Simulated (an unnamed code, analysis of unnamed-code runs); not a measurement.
# How often does Mg try the jump in MgF2 (P4_2/mnm)?, part 2 of 2

Aim: the prefactor of a hop in MgF2 (P4_2/mnm) (V_Mg hop (3.6 Å), charge −2) from the modes of the moving atom at the start and at the top of a path found beforehand. Model: a cell of 72 host atoms with 1 Mg taken out.

unnamed code; plane-wave PAW DFT, PBEsol; finite-difference force constants of the moving atom alone; PAW set soft_1.

So far. Step 2 (Vibrations of the moving atom at the start point): The three modes are 313, 343 and 428 cm⁻¹: all real, a minimum for this atom with the others held.

### 3. Vibrations of the moving atom at the top of the path

The same at the top, where the mode along the path should be imaginary.

File qm2.top.modes/input.yaml:

```yaml
crystal:
  lattice:
    - [9.27873723, 0.0, 0.0]
    - [0.0, 9.27873723, 0.0]
    - [0.0, 0.0, 9.19092355]
  atoms:
    - { symbol: Mg, position: [0.24662181, 0.24679865, 0.1634421] }
    - { symbol: Mg, position: [0.00235296, 0.00233776, 0.00174407] }
[... 25 atom lines left out ...]
    - { symbol: F, position: [0.3916277, 0.59604071, 0.47772449] }
[... 5 atom lines left out ...]
    - { symbol: F, position: [0.39229116, 0.60260425, 0.83363791] }
[... 13 atom lines left out ...]
    - { symbol: F, position: [0.59648839, 0.39104518, 0.47746945] }
[... 5 atom lines left out ...]
    - { symbol: F, position: [0.60352522, 0.39396511, 0.83254873] }
[... 6 atom lines left out ...]
    - { symbol: Mg, position: [0.56677237, 0.56567385, 0.57830321] }
    - { symbol: Mg, position: [0.48909684, 0.48908012, 0.30643865] }
[... 1 atom line left out ...]
    - { symbol: F, position: [0.89387677, 0.58183321, 0.50321537] }
    - { symbol: F, position: [0.63373747, 0.63377816, 0.34251809] }
    - { symbol: F, position: [0.58246492, 0.89478905, 0.50280684] }
    - { symbol: Mg, position: [0.76309737, 0.76317439, 0.8498448] }
    - { symbol: F, position: [0.86098188, 0.86014035, 0.69811461] }
[... 1 atom line left out ...]
    - { symbol: F, position: [0.65526175, 0.6589621, 0.71839086] }
    - { symbol: F, position: [0.59966663, 0.90760329, 0.84240211] }
  symmetry: { detect: false }
total_charge: -2
basis:
  ecutwfc: 420
  xc_grid: 2
hamiltonian:
  xc: pbesol
  pseudopotentials: { kind: paw, paw: { folder: soft_1 }, xc_functional: pbe }
kpoints:
  mp_grid: { grid: [1, 1, 1], shift: [0.25, 0.25, 0.25] }
scf:
  occupations: { method: fixed }
  max_iter: 150
phonons:
  supercell: [1, 1, 1]
  displaced_sites: [60]
  amplitude: 0.02
```

Command:

```console
dft run input.yaml --threads 4 --pin off --max-ram 8478MiB --backend cpu --events-out ev --progress --plain --runs-dir out
```

Numbers of over 12 decimals in the logs are rounded to 6 here.

The log of the run:

```text
[...]
Crystal: 71 atoms, lattice volume = 791.292 Å³
Basis set: ecut = 420 eV, 15483 PW (Γ), exchange–correlation on 128×128×128 points (8 copies of the dense FFT grid, shifted against one another)
Bands: 355, of which v1, the nominal top of the filled ones, is band 284 counted from 1 (283 counted from 0)
Symmetry: 1 space group operations
k-points: 1
[...]
SCF iter   1: F=—  HF=-82522.724540 eV  |F-HF|=—  |Δ(HF+E_count)|=         —  Δρ=1.13e-1  dr2=6.76e1  ethr=3.10e-3  ⟨swp⟩=5.0  Hψ=1132  notcnv=0  defer=68
[...]
SCF iter  13: F=-82499.589995 eV  HF=-82499.589995 eV  |F-HF|=2.91e-11  |Δ(HF+E_count)|=  4.37e-11  Δρ=1.45e-7  dr2=1.18e-10  ethr=1.00e-12  ⟨swp⟩=4.0  Hψ=1072  notcnv=0
SCF 1 converged in 13 iterations: F = -82499.589995 eV  dr2 = 1.18e-10
[...]
SCF iter   9: F=-82499.587921 eV  HF=-82499.587921 eV  |F-HF|=2.91e-11  |Δ(HF+E_count)|=  1.46e-10  Δρ=1.02e-7  dr2=5.55e-11  ethr=1.00e-12  ⟨swp⟩=4.0  Hψ=1119  notcnv=0
SCF 2 converged in 9 iterations: F = -82499.587921 eV  dr2 = 5.55e-11
[...]
SCF iter   7: F=-82499.587759 eV  HF=-82499.587759 eV  |F-HF|=0.00e0  |Δ(HF+E_count)|=  4.37e-11  Δρ=7.08e-8  dr2=2.61e-11  ethr=1.00e-12  ⟨swp⟩=4.0  Hψ=1080  notcnv=0
SCF 3 converged in 7 iterations: F = -82499.587759 eV  dr2 = 2.61e-11
[...]
SCF iter   9: F=-82499.587852 eV  HF=-82499.587852 eV  |F-HF|=5.82e-11  |Δ(HF+E_count)|=  2.04e-10  Δρ=1.03e-7  dr2=5.68e-11  ethr=1.00e-12  ⟨swp⟩=4.0  Hψ=1119  notcnv=0
SCF 4 converged in 9 iterations: F = -82499.587852 eV  dr2 = 5.68e-11
[...]
SCF iter   7: F=-82499.587576 eV  HF=-82499.587576 eV  |F-HF|=2.91e-11  |Δ(HF+E_count)|=  1.46e-11  Δρ=6.96e-8  dr2=2.53e-11  ethr=1.00e-12  ⟨swp⟩=4.0  Hψ=1080  notcnv=0
SCF 5 converged in 7 iterations: F = -82499.587576 eV  dr2 = 2.53e-11
[...]
SCF iter   9: F=-82499.587151 eV  HF=-82499.587151 eV  |F-HF|=1.16e-10  |Δ(HF+E_count)|=  1.16e-10  Δρ=1.25e-7  dr2=7.45e-11  ethr=1.00e-12  ⟨swp⟩=4.0  Hψ=1188  notcnv=0
SCF 6 converged in 9 iterations: F = -82499.587151 eV  dr2 = 7.45e-11
[...]
SCF iter   7: F=-82499.586432 eV  HF=-82499.586432 eV  |F-HF|=0.00e0  |Δ(HF+E_count)|=  1.46e-11  Δρ=6.18e-8  dr2=1.93e-11  ethr=1.00e-12  ⟨swp⟩=4.0  Hψ=1080  notcnv=0
SCF 7 converged in 7 iterations: F = -82499.586432 eV  dr2 = 1.93e-11
SCF converged after 13 iterations
Free energy (F): -82499.589995 eV
[...]
Internal energy: -82499.589995 eV  (E = F + TS)
E sigma→0 (E₀):  -82499.589995 eV
Fermi energy:    2.492967 eV
[...]
--- Forces (eV/Å), atoms counted from 1 ---
  atom   1  Mg    -0.00599503    -0.00535954     0.00321999
  atom   2  Mg    -0.01060641    -0.00848277     0.00747712
  [... 25 atoms left out ...]
  atom  28  F      0.00434648     0.00119210    -0.00167655
  [... 19 atoms left out ...]
  atom  48  F      0.00020177     0.00095278    -0.01223848
  [... 5 atoms left out ...]
  atom  54  F     -0.00413034    -0.00444974    -0.00535181
  [... 6 atoms left out ...]
  atom  61  Mg     0.00177185     0.00472972     0.01916359
  atom  62  Mg     0.00376916     0.00651616     0.01118220
  [... 1 atom left out ...]
  atom  64  F      0.00634430     0.00057631    -0.00356267
  atom  65  F     -0.00265635    -0.00885092     0.00347206
  atom  66  F      0.00328167     0.00774835    -0.00090255
  atom  67  Mg    -0.00316731     0.00215717    -0.00845014
  [... 2 atoms left out ...]
  atom  70  F      0.00675663     0.00672488    -0.00757877
  [... 1 atom left out ...]
  max |Σ_I F_I| component: 5.61e-6 eV/Å
--- Band table (eV) ---
[...]
transpose residual: 3.6e-4 eV/Å²
[...]
frequencies among the named sites at Γ of the cell (cm⁻¹): -159.88 326.75 588.48
  unstable modes among the named sites: 1
  frequencies as built, with no sum rule (cm⁻¹): -159.88 326.75 588.48
  zero-point energy: 0.056737 eV/cell   skipped modes (ω ≤ 0): 1, of them read as no rigid motion or as one in doubt: 1 (1.000e0 modes/cell left out, lowest -159.88 cm⁻¹)
[...]
```

Elapsed: 1.9 min, on 4 threads of Arm Neoverse V1, shared host; peak memory 1.6 GiB; 7.3 min of CPU time.

Numbers from this step:

- free energy: -82499.5900 eV
- frequencies of moving atom: -159.9, 326.7, 588.5 cm⁻¹ (negative: imaginary)

The three modes are 160i, 327 and 588 cm⁻¹: one imaginary, a saddle of first order for this atom with the others held.

### 4. Attempt frequency and hop rate

Analysis of the runs above: harmonic transition-state theory from the moving atom's modes alone (Vineyard), PBEsol; PAW set soft_1.

It gives:

* attempt frequency: 7.174 THz

Hop rate against temperature:

```
temperature (K)  hop rate (1/s)
            200         1.2e-25
            300         4.8e-13
            400          9.4e-7
            600            1.85
            800            2593
           1000           2.0e5
```

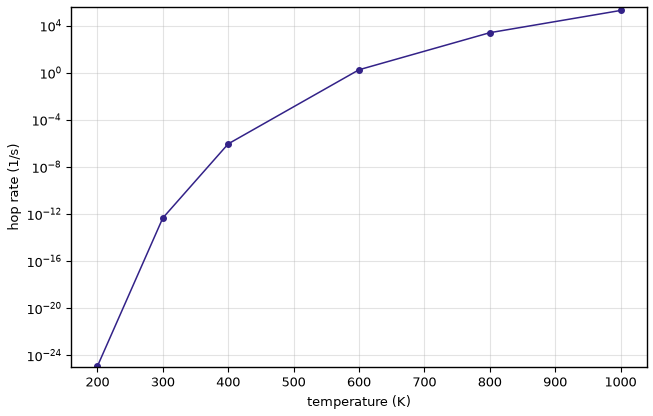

Hop rate, plotted against temperature.

### 5. Results

| Quantity | Value |
| --- | --- |
| attempt frequency (attempt frequency and hop rate) | 7.17 THz |

The attempt frequency, the product of the three frequencies at the start over that of the two real ones at the top (Vineyard), is 7.2 THz. With the barrier of 1.50 eV it gives 1.8e+00 hops a second at 600 K along this one path; equivalent neighbouring sites multiply that. The host's atoms were held, though they move along the path too, so the prefactor is rough. What this leaves open: one k-point off the zone centre stands for the whole zone.

[Logs are printed without paths, hosts, clocks, repeated set-up lines and the standing remarks that a program may print on its own settings, such as how far it seeks lower states.]

[Hosts, paths, dates, database ids (printed as entryN), source tags and the programs' standing remarks are cut or masked in the printed files.]
